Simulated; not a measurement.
# Zr2Zn(001) (I4/mmm bulk, the cell from a database of computed structures, not from a measurement, 6 atomic planes (those closer than 0.6 Å count as one), 10 Å, Zn-terminated): simulated STM

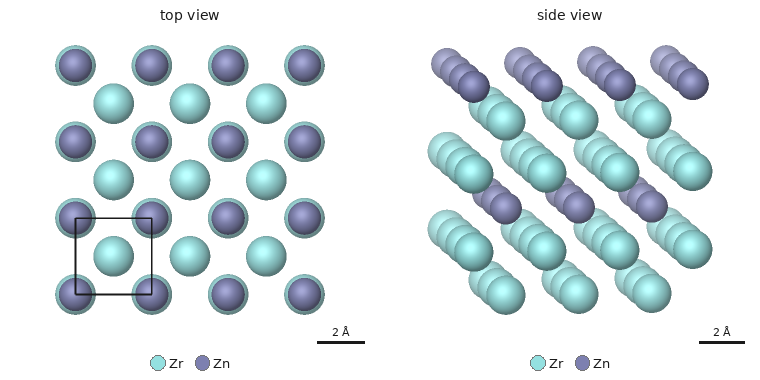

The relaxed structure from above and from the side.

Method: DFT PBE, scalar-relativistic, plane waves, PAW. Cutoff 420 eV, 18 × 18 k-points, Gaussian smearing 0.1 eV, dipole correction. The slab is a cut without reconstruction beyond its cell, at the source's lattice constants, with its lower half held fixed and the rest relaxed. No spin polarisation. The run couldn't confirm all of its levels under its output density. The run warns that the functional's potential is rough in the thin density of the vacuum, where the tip is; weak contrasts and barriers may feel it.

The STM signal is simulated in the Tersoff–Hamann approximation. Bias windows are sharp sums over the levels of the k mesh.

```
CELL_PARAMETERS angstrom
3.28730 0.00000 0.00000
0.00000 3.28730 0.00000
0.00000 0.00000 29.56898
ATOMIC_POSITIONS crystal
Zr 0.50000 0.50000 0.33819
Zr 0.00000 0.00000 0.41018
Zn 0.50000 0.50000 0.47006
Zr 0.00000 0.00000 0.52867
Zr 0.50000 0.50000 0.60285
Zn 0.00000 0.00000 0.66147
```

The last single point, restarted from the relaxation's density, took 5.5 min on 1 thread of Arm Neoverse N1, on a shared host, peak memory 0.93 GiB.

Part 1: One image

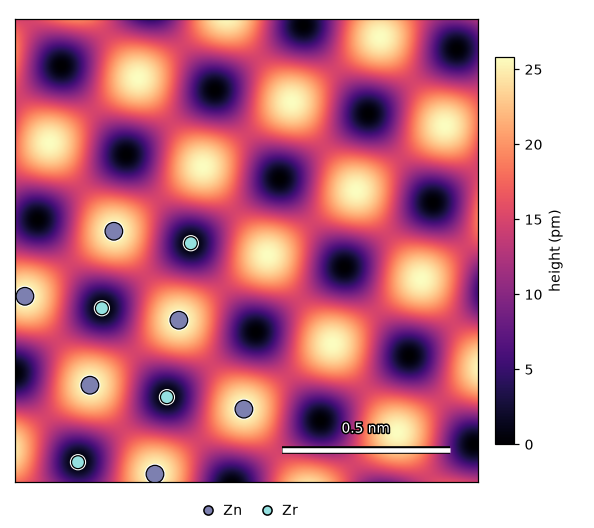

Constant-current image at a set point of 1.3 × 10⁻⁴ e/Å³ of this surface, sample bias +0.50 V. The atoms seen from above are drawn over one corner (deeper ones smaller).

Assign the bright and dark features to the surface structure.

Answer. The brightest spots lie over the top Zn atoms; the darkest points are over the sites above the Zr atoms 1.7 Å below the top plane. The corrugation is 26 pm at a mean tip height of 3.0 Å.

Part 2: Approach curves

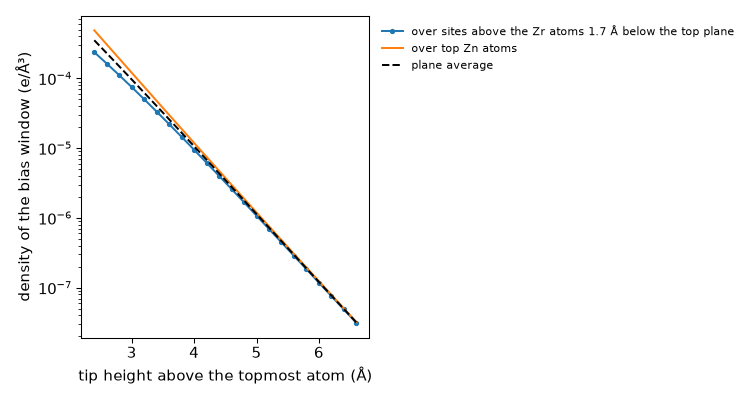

Approach curves over this surface at a sample bias of +0.25 V.

How fast does the current decay, and what apparent barrier height does that imply?

Answer. Near 4 Å the plane average falls as exp(−2.23 z/Å), a factor of 9.3 per ångström, which gives an apparent barrier of 4.7 eV (0.952 eV Å² times the slope squared). The vacuum level lies 3.90 eV above zero bias. The upper edge of the window lies 3.65 eV under it. The apparent barrier is above 3.65 eV. The value exceeds even the 3.90 eV between the vacuum level and the deepest states of the window, so their depth alone doesn't explain it. States away from the zone centre decay faster, since their momentum along the surface adds to the barrier, and that may account for the rest.

Part 3: Bias series

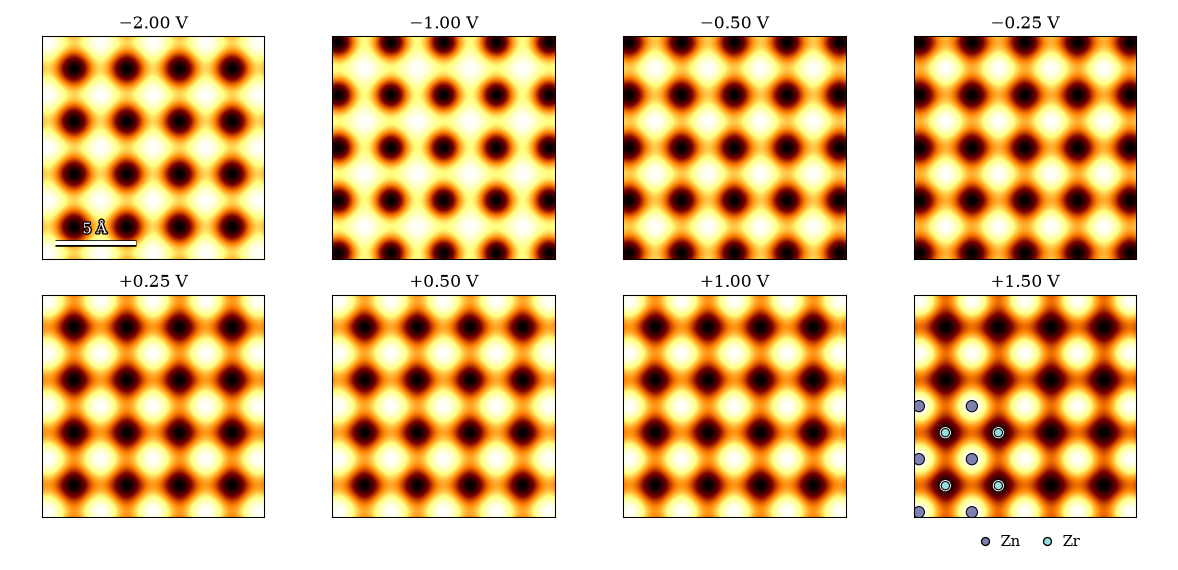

Constant-current images of this surface at 8 sample biases, each on its own colour scale; the last has the atoms seen from above drawn over one corner (deeper ones smaller).

How do the images change with bias?

Answer.
```csv
bias,set point (e/Å³),corrugation,brightest over
−2.00 V,3.0 × 10⁻⁴,3 pm,top Zn atoms
−1.00 V,2.0 × 10⁻⁴,6 pm,sites above the Zr atoms 1.7 Å below the top plane
−0.50 V,1.5 × 10⁻⁴,8 pm,sites above the Zr atoms 1.7 Å below the top plane
−0.25 V,1.2 × 10⁻⁴,8 pm,sites above the Zr atoms 1.7 Å below the top plane
+0.25 V,9.7 × 10⁻⁵,22 pm,top Zn atoms
+0.50 V,1.3 × 10⁻⁴,26 pm,top Zn atoms
+1.00 V,3.6 × 10⁻⁴,20 pm,top Zn atoms
+1.50 V,7.0 × 10⁻⁴,19 pm,top Zn atoms
```

The slab has states at the Fermi level, so this model gives a current down to small biases. Its work function (top face) is 3.90 eV.

The weakest contrasts here depend on the k mesh and on the tip.
